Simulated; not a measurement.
# TlBi₂: zone-centre modes as displacements

TlBi₂ in the hexagonal space group P6/mmm; a = 5.636 Å and c = 3.338 Å. Drawn are two of the zone-centre modes. The arrows give direction and relative size of each atom's displacement. Modes computed with PBEsol from force constants that density-functional perturbation theory gave on 2 × 2 × 4 wavevectors.

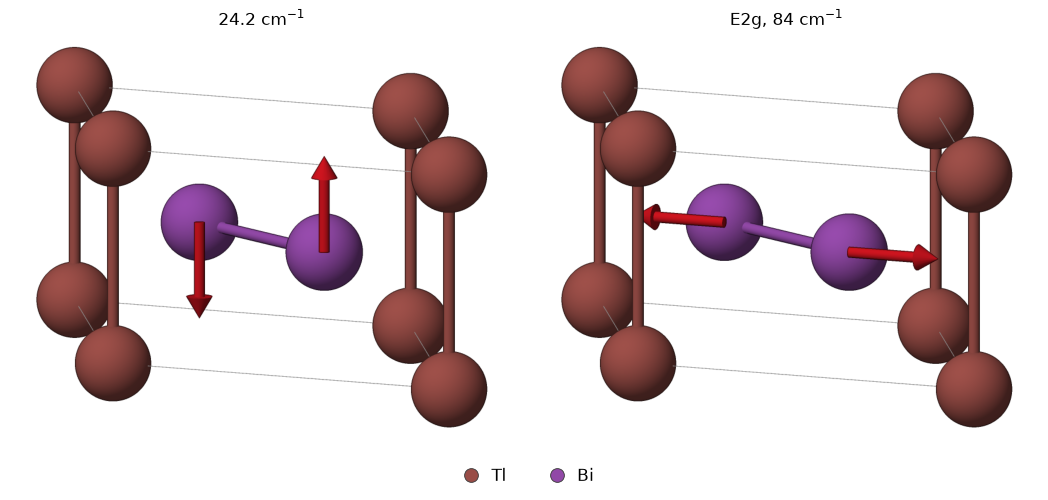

The mode at 24.2 cm⁻¹: only Bi atoms move. The E2g mode at 84 cm⁻¹ is twofold, so the motion can also point elsewhere; in it only Bi atoms move.

The run (DFPT phonons and electron-phonon coupling, PBEsol, TlBi2, 3 atoms, k-mesh 6×6×8, cutoff 789.1 eV, q-mesh 2×2×4) took 5.4 min on 16 threads of Arm Neoverse V2, shared host.
